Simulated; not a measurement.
## NaI: accuracy against cost in an optics calculation

Numerical settings are varied one series at a time, to find where the response of NaI stops changing and what that costs.

Main program and level: unnamed code; DFT, PBE, plane-wave PAW, default files, scalar-relativistic, independent-particle optical response without local fields.

## (1) Starting point

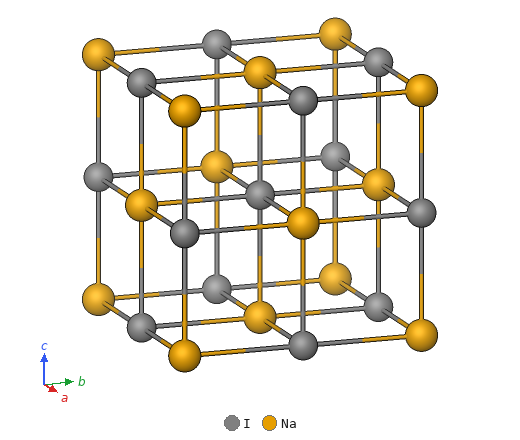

The starting structure, seen slightly off an axis (iodine grey, sodium orange). This picture shows the conventional cell, with its axes. Some periodic images of atoms are drawn too.

## (2) Ground state and bands

First the ground state: is it a metal or has it a gap?

input.yaml reads:

```yaml
crystal:
  lattice:
    - [0.0, 3.2364, 3.2364]
    - [3.2364, 0.0, 3.2364]
    - [3.2364, 3.2364, 0.0]
  atoms:
    - { symbol: I, position: [0.5, 0.5, 0.5] }
    - { symbol: Na, position: [0.0, 0.0, 0.0] }
kpoints:
  mp_grid: { grid: [6, 6, 6] }
  band_path:
    path:
      - [[0.0, 0.0, 0.0], [0.5, 0.0, 0.5], [0.5, 0.25, 0.75], [0.375, 0.375, 0.75], [0.0, 0.0, 0.0], [0.5, 0.5, 0.5], [0.625, 0.25, 0.625], [0.5, 0.25, 0.75], [0.5, 0.5, 0.5], [0.375, 0.375, 0.75]]
      - [[0.625, 0.25, 0.625], [0.5, 0.0, 0.5]]
    npoints: 5
scf:
  occupations: { method: fermi_dirac, width: 0.05 }
  n_extra_bands: 6
hamiltonian:
  xc: pbe
  pseudopotentials: { kind: paw }
output:
  forces: true
  stress: true
  populations: true
  write_bands: true
```

The run is started by

```sh
> dft run input.yaml --threads 4 --pin off --max-ram 8192MiB --backend cpu --events-out ev --progress --plain --runs-dir out
```

Output:

```text
[...]
Crystal: 2 atoms, lattice volume = 67.798 Å³
Basis set: ecut = 420 eV, 1363 PW (Γ), exchange–correlation on 64×64×64 points (8 copies of the dense FFT grid, shifted against one another)
Bands: 19, of which v1, the nominal top of the filled ones, is band 13 counted from 1 (12 counted from 0)
[...]
Space group: Fm-3m (ITA 225), of the structure as read, at distance tolerance 4.1e-5 Å
k-points: 16 of 216
[...]
preconditioner: auto → none  [insulator: Δε(μ)=3.642 eV  Ē_g=11.805 eV  σ=0.050 eV  W_gap=1.00  n_scr=14 (ndim 8)  ℏωp=12.8 eV  f_vac=0.068  D(μ)=0.00/eV (n_scr^D=0)  ε∞_Penn≈2.2]
[...]
SCF 1 converged in 8 iterations: F = -9001.882579 eV  dr2 = 5.57e-9
[...]
SCF converged after 8 iterations
Free energy (F): -9001.882579 eV
[...]
Fermi energy:    4.908205 eV
[...]
```

The job ended after 1.8 s (4 threads of Arm Neoverse V1, shared host; peak memory 0.33 GiB).

There is a gap, 3.64 eV on the path, so no carriers' term is needed. The cell is left with a pressure of 0.4 GPa, as it stands unrelaxed at this level.

## (3) Spectrum

The spectrum is a sum over vertical transitions between filled and empty bands at the fixed density, so many empty bands are needed.

input.yaml, the sections that differ from step 2:

```yaml
kpoints:
  mp_grid: { grid: [6, 6, 6] }
scf:
  occupations: { method: fixed }
output:
  optics:
    e_range: [0, 15]
    de: 0.05
    sigma: 0.15
    nscf_kmesh: { grid: [10, 10, 10] }
    bands: { spectra_wanted_up_to: 15 }
# crystal, hamiltonian: as in step 2
```

Output:

```text
[...]
Crystal: 2 atoms, lattice volume = 67.798 Å³
Basis set: ecut = 420 eV, 1363 PW (Γ)
Bands: 17, of which v1, the nominal top of the filled ones, is band 13 counted from 1 (12 counted from 0)
[...]
k-points: 16 of 216
[...]
SCF 1 converged in 12 iterations: F = -9001.882578 eV  dr2 = 4.29e-12
[...]
SCF converged after 12 iterations
Free energy (F): -9001.882578 eV
[...]
Fermi energy:    3.033317 eV
[...]
(head of the table of spectra)
# eps_inf(xx yy zz) = 3.774673 3.774673 3.774673
# eps_inf_bands = all
# eps_inf_summed_bands(xx yy zz) = 3.718227 3.718227 3.718227
# eps_inf_completed(xx yy zz) = 3.774673 3.774673 3.774673
# k_sum = mesh_cells
# eps2_relative_error = 0.0006
# eps_inf_relative_error = 0.0039
# f_sum_n_eff(xx yy zz) = 11.995377 11.995377 11.995377 of n_electrons = 26.000000
# f_sum_n_eff_momentum_only(xx yy zz) = 7.734962 7.734962 7.734962
# n_bands = 34
# n_bands_set_by = photon_energy
# valid_up_to_ev = 22.417581
# evaluated_top_ev = 77.050000
# all_electron_strengths = true
# band_completion = completed
# lanczos_steps = 6
# wanted_up_to_ev = 15.000000
# change_inside_cells = 0.0001 (estimated)
```

It took 7.7 s on 4 threads; peak memory 0.7 GiB; 28 s of CPU time.

The Im ε, any direction has structure finer than the step of the table below, so its rows give means over 1 eV, whole bins alone (the curve runs from 0 to 15 eV). Peaks (eV: height): 6.0: 8.41, 7.4: 7.24.

Table of Im ε, any direction by photon energy; means over each step:

```csv
photon energy (eV),"Im ε, any direction"
2,0
3,9.2e-4
4,0.548
5,2.15
6,7.31
7,6.06
8,5.58
9,3.25
10,1.71
11,0.866
12,0.693
13,0.587
14,0.543
```

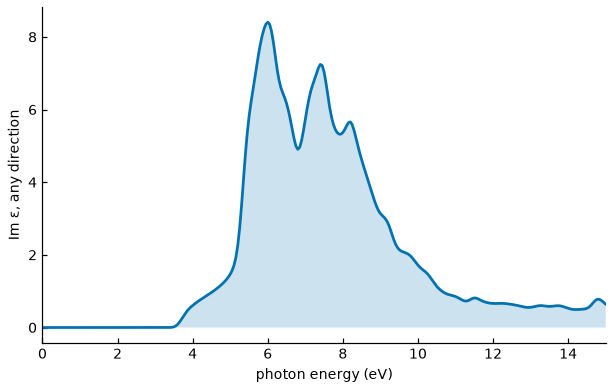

Im ε, any direction, plotted against photon energy.

## (4) K-mesh of the sum at mesh points

A plain sum over mesh points converges slowly, because sharp features of the joint density of states are sampled at few places.

Changes to input.yaml since step 3:

```diff
@@ -20,3 +20,4 @@
     sigma: 0.15
-    nscf_kmesh: { grid: [10, 10, 10] }
+    nscf_kmesh: { grid: [4, 4, 4] }
+    kdotp_interpolation: "off"
     bands: { spectra_wanted_up_to: 15 }
```

The other runs of the series differ from it in this setting alone.

```csv
k-mesh of the sum at mesh points,"electronic dielectric constant ε∞, mean over x, y and z (by symmetry where fewer were run)",against the last (%),curve against the last (%),time,memory (GiB)
4×4×4,3.915,+3.72,51.6,2 s,0.31
5×5×5,3.814,+1.05,41.5,2.2 s,0.32
7×7×7,3.778,+0.08,22.5,2.7 s,0.34
9×9×9,3.775,+0.01,12.7,3.6 s,0.38
12×12×12,3.774,-0.00,9.1,5.6 s,0.47
16×16×16,3.775,+0.00,0.0,9.6 s,0.64
```

The curve's departure is the area between Im ε of a run and of the last, over the area under the last, as far as both reach. Times are for 4 threads of Arm Neoverse V1, shared host.

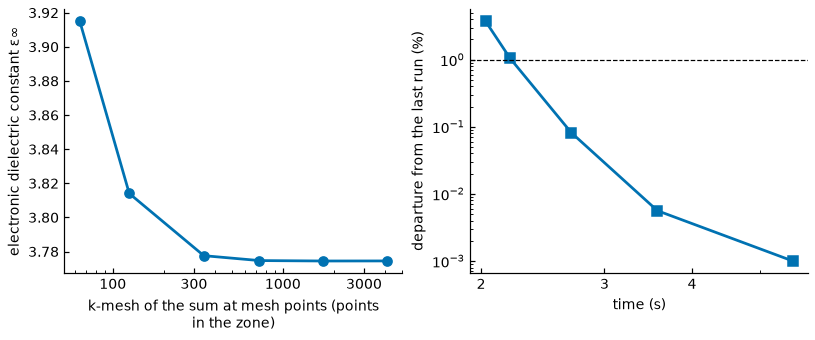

The result against the k-mesh of the sum at mesh points, and its departure from the last run against time; the dashed line marks 1 %.

The Im ε has structure finer than the step of the table below, so its rows give means over 1 eV, whole bins alone (the curve runs from 0 to 15 eV). Peaks (eV: height): 4×4×4 5.1: 9.87, 6.0: 15.0, 6.5: 9.29, 7.8: 7.93, 8.2: 7.08, 8.8: 7.87, 9.7: 5.60; 9×9×9 5.8: 9.84, 7.4: 7.03; 16×16×16 6.1: 8.42, 7.3: 7.08.

The runs together. The Im ε by photon energy; means over each step:

```csv
photon energy (eV),4×4×4,9×9×9,16×16×16
2,0,0,0
3,0.0680,0.00597,0.00121
4,0.678,0.548,0.536
5,4.05,2.02,2.17
6,7.17,7.42,7.28
7,3.76,6.03,6.06
8,5.83,5.68,5.59
9,3.91,3.23,3.26
10,2.22,1.70,1.71
11,0.815,0.848,0.861
12,0.142,0.691,0.679
13,0.661,0.506,0.593
14,0.885,0.633,0.553
```

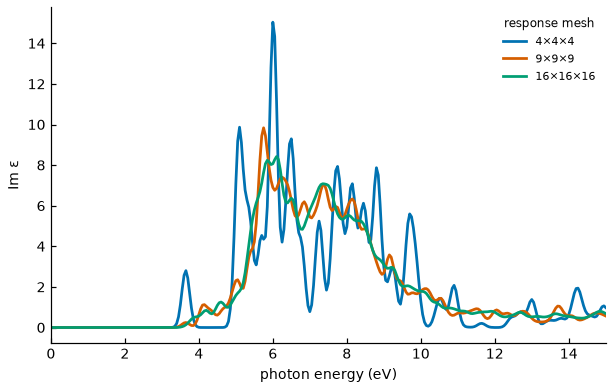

Im ε, plotted against photon energy.

From 7×7×7 on, the result stays within 1 % of the last run, at 28 % of its time. The curve still moves by 9 % between the last two runs.

## (5) K-mesh with k·p interpolation

Interpolation inside the mesh's cells should converge on much coarser meshes.

Changes to input.yaml since step 4:

```diff
@@ -21,3 +21,2 @@
     nscf_kmesh: { grid: [4, 4, 4] }
-    kdotp_interpolation: "off"
     bands: { spectra_wanted_up_to: 15 }
```

The other runs of the series differ from it in this setting alone.

```csv
k-mesh with k·p interpolation,"electronic dielectric constant ε∞, mean over x, y and z (by symmetry where fewer were run)",against the last (%),main peak (eV),curve against the last (%),time,memory (GiB)
4×4×4,3.775,+0.02,6.00,0.2,2.6 s,0.52
6×6×6,3.775,+0.00,6.00,0.1,4 s,0.57
8×8×8,3.775,+0.01,6.00,0.0,6.2 s,0.61
10×10×10,3.775,+0.00,6.00,0.0,7.7 s,0.7
14×14×14,3.775,+0.00,6.00,0.0,13 s,0.92
```

Times are for 4 threads of Arm Neoverse V1, shared host.

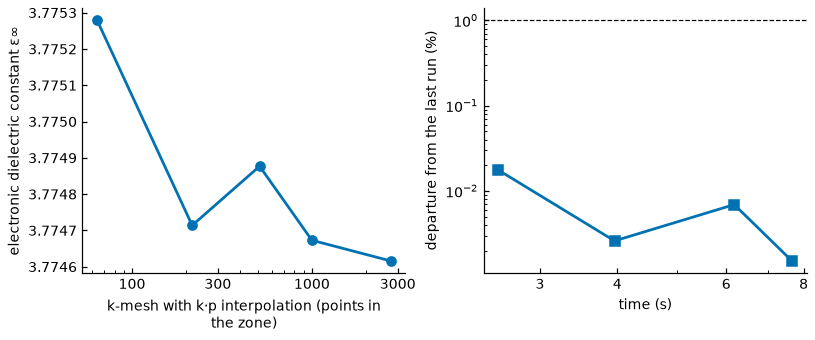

The result against the k-mesh with k·p interpolation, and its departure from the last run against time; the dashed line marks 1 %.

The Im ε has structure finer than the step of the table below, so its rows give means over 1 eV, whole bins alone (the curve runs from 0 to 15 eV). Peaks (eV: height): 4×4×4 6.0: 8.40, 7.4: 7.26; 8×8×8 6.0: 8.41, 7.4: 7.24; 14×14×14 6.0: 8.41, 7.4: 7.25.

The runs together. The Im ε by photon energy; means over each step:

```csv
photon energy (eV),4×4×4,8×8×8,14×14×14
2,0,0,0
3,8.8e-4,9.0e-4,9.0e-4
4,0.547,0.548,0.548
5,2.15,2.15,2.15
6,7.30,7.30,7.31
7,6.06,6.06,6.06
8,5.58,5.58,5.58
9,3.25,3.25,3.25
10,1.72,1.72,1.71
11,0.869,0.866,0.866
12,0.694,0.693,0.693
13,0.588,0.587,0.587
14,0.546,0.544,0.544
```

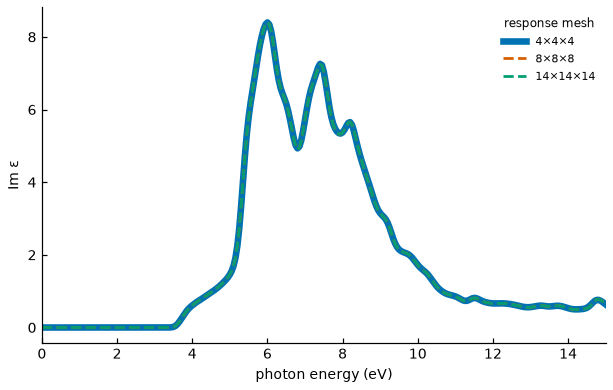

Im ε, plotted against photon energy.

Even the cheapest run, 4×4×4, lies within 1 % of the last. The whole curve is within 5 % from 4×4×4 on.

## (6) Number of bands

Each empty band adds transitions at higher energy and a little to the static response.

Changes to input.yaml since step 5:

```diff
@@ -20,3 +20,3 @@
     sigma: 0.15
-    nscf_kmesh: { grid: [4, 4, 4] }
-    bands: { spectra_wanted_up_to: 15 }
+    nscf_kmesh: { grid: [10, 10, 10] }
+    bands: { spectra_wanted_up_to: 6 }
```

The other runs of the series differ from it in this setting alone.

```csv
number of bands,ε∞ from the summed bands alone,against the last (%),main peak (eV),time,memory (GiB)
21 bands,3.636,-3.48,6.00,5.9 s,0.57
26 bands,3.69,-2.05,6.00,6.6 s,0.64
34 bands,3.718,-1.29,6.00,7.7 s,0.7
53 bands,3.753,-0.37,6.00,9.4 s,0.8
81 bands,3.767,+0.00,6.00,15 s,0.9
```

Times are for 4 threads of Arm Neoverse V1, shared host.

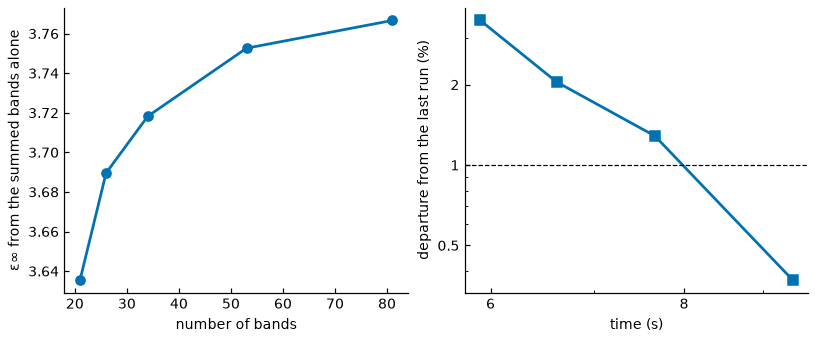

The result against the number of bands, and its departure from the last run against time; the dashed line marks 1 %.

The Im ε, 21 bands = 34 bands = 81 bands has structure finer than the step of the table below, so its rows give means over 0.5 eV, whole bins alone (the curve runs from 0 to 8.35 eV). Peaks (eV: height): 6.00: 8.41, 7.40: 7.24.

The runs together. Table of Im ε, 21 bands = 34 bands = 81 bands by photon energy; means over each step:

```csv
photon energy (eV),"Im ε, 21 bands = 34 bands = 81 bands"
3.0,0
3.5,0.0689
4.0,0.589
4.5,0.969
5.0,1.61
5.5,5.50
6.0,7.99
6.5,6.08
7.0,5.77
7.5,6.68
8.0,5.47
```

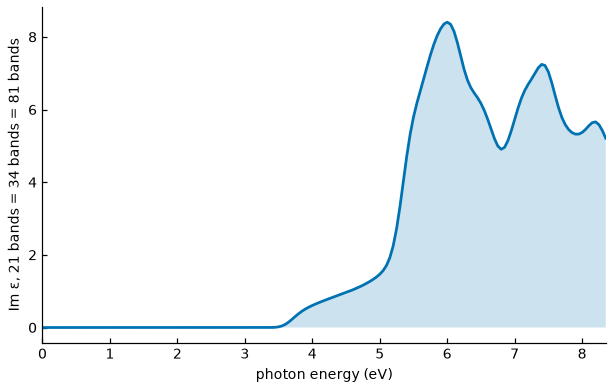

Im ε, 21 bands = 34 bands = 81 bands against photon energy.

From 53 bands on, the result stays within 1 % of the last run, at 65 % of its time. With the program's estimate for the higher bands added, the runs give 3.775 to 3.775, so the estimate removes most of this error.

## (7) Basis size

The basis has to describe filled and empty states alike.

Changes to input.yaml since step 6:

```diff
@@ -15,2 +15,4 @@
   pseudopotentials: { kind: paw }
+basis:
+  ecutwfc: 230.0
 output:
@@ -21,2 +23,2 @@
     nscf_kmesh: { grid: [10, 10, 10] }
-    bands: { spectra_wanted_up_to: 6 }
+    bands: { spectra_wanted_up_to: 15 }
```

The other runs of the series differ from it in this setting alone.

```csv
basis size,"electronic dielectric constant ε∞, mean over x, y and z (by symmetry where fewer were run)",against the last (%),main peak (eV),curve against the last (%),time,memory (GiB)
230 eV,3.77,-0.12,5.98,1.8,4.6 s,0.64
290 eV,3.775,+0.02,6.00,0.4,5.4 s,0.65
360 eV,3.774,-0.00,6.00,0.0,6.4 s,0.67
420 eV,3.775,+0.00,6.00,0.0,7.7 s,0.7
520 eV,3.775,-0.00,6.00,0.0,9.6 s,0.74
670 eV,3.775,+0.00,6.00,0.0,12 s,0.8
```

Times are for 4 threads of Arm Neoverse V1, shared host.

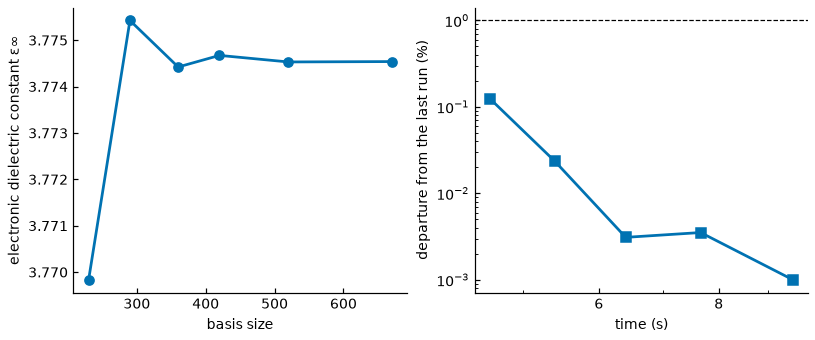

The result against the basis size, and its departure from the last run against time; the dashed line marks 1 %.

Even the cheapest run, 230 eV, lies within 1 % of the last. The whole curve is within 5 % from 230 eV on.

## (8) K-mesh of the static perturbation run

This series holds local fields and the functional's kernel, unlike the sums above. Perturbation theory needs no empty bands, but the field response converges with the mesh more slowly than the energy.

input.yaml, the sections that differ from step 7:

```yaml
kpoints:
  mp_grid: { grid: [4, 4, 4] }
dielectric:
  field_mesh: kpoints
# crystal, scf, hamiltonian: as in step 7
# basis: removed
# output: removed
```

The other runs of the series differ from it in this setting alone.

```csv
k-mesh of the static perturbation run,"electronic dielectric constant ε∞, mean over x, y and z (by symmetry where fewer were run)",against the last (%),time,memory (GiB)
4×4×4,3.317,-1.64,1.7 s,0.37
5×5×5,3.354,-0.55,2.2 s,0.38
6×6×6,3.367,-0.17,3.2 s,0.41
8×8×8,3.373,+0.00,6 s,0.49
```

Times are for 4 threads of Arm Neoverse V1, shared host.

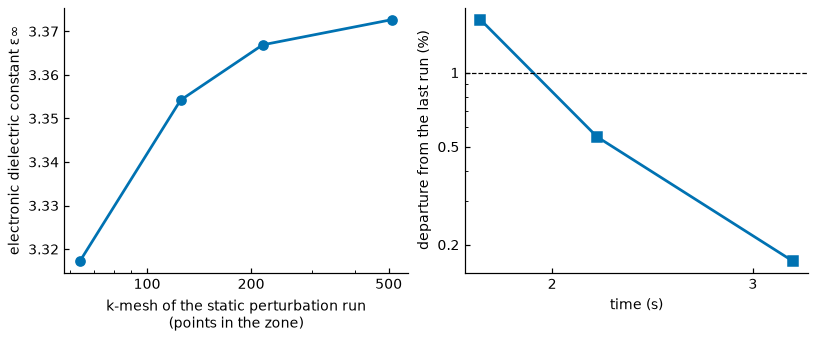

The result against the k-mesh of the static perturbation run, and its departure from the last run against time; the dashed line marks 1 %.

From 5×5×5 on, the result stays within 1 % of the last run, at 37 % of its time.

## (9) Outcome

```
k-mesh of the sum at mesh points      : 7×7×7 (3.778, 2.7 s)
k-mesh with k·p interpolation         : 4×4×4 (3.775, 2.6 s)
number of bands                       : 53 bands (3.753, 9.4 s)
basis size                            : 230 eV (3.770, 4.6 s)
k-mesh of the static perturbation run : 5×5×5 (3.354, 2.2 s)
```

**Reading.** Settings that hold the static response within 1 %: k-mesh of the sum at mesh points: 7×7×7; number of bands (summed bands alone): 53 bands; k-mesh of the static perturbation run: 5×5×5; basis size: 230 eV; k-mesh with k·p interpolation: 4×4×4. The static response is most sensitive to the k-mesh of the sum at mesh points, where the cheapest run is off by 3.7 %. For the whole curve within 5 %: k-mesh with k·p interpolation: 4×4×4; basis size: 230 eV. Converging each setting alone doesn't prove that they hold together. Convergence concerns the numerics only. In the base spectrum excitons and phonon-assisted transitions are missing, and so are local fields; PBE gaps are as a rule too small, which pulls the onset down and ε∞ up. In the base run ε includes the program's bounded estimate of what the bands above those summed add. Spin-orbit coupling is left out although heavy atoms are present.

[Logs are printed without paths, hosts, clocks, repeated set-up lines and the standing remarks that a program may print on its own settings, such as how far it seeks lower states.]

[Hosts, paths, dates, database ids (printed as entryN), source tags and the programs' standing remarks are cut or masked in the printed files.]
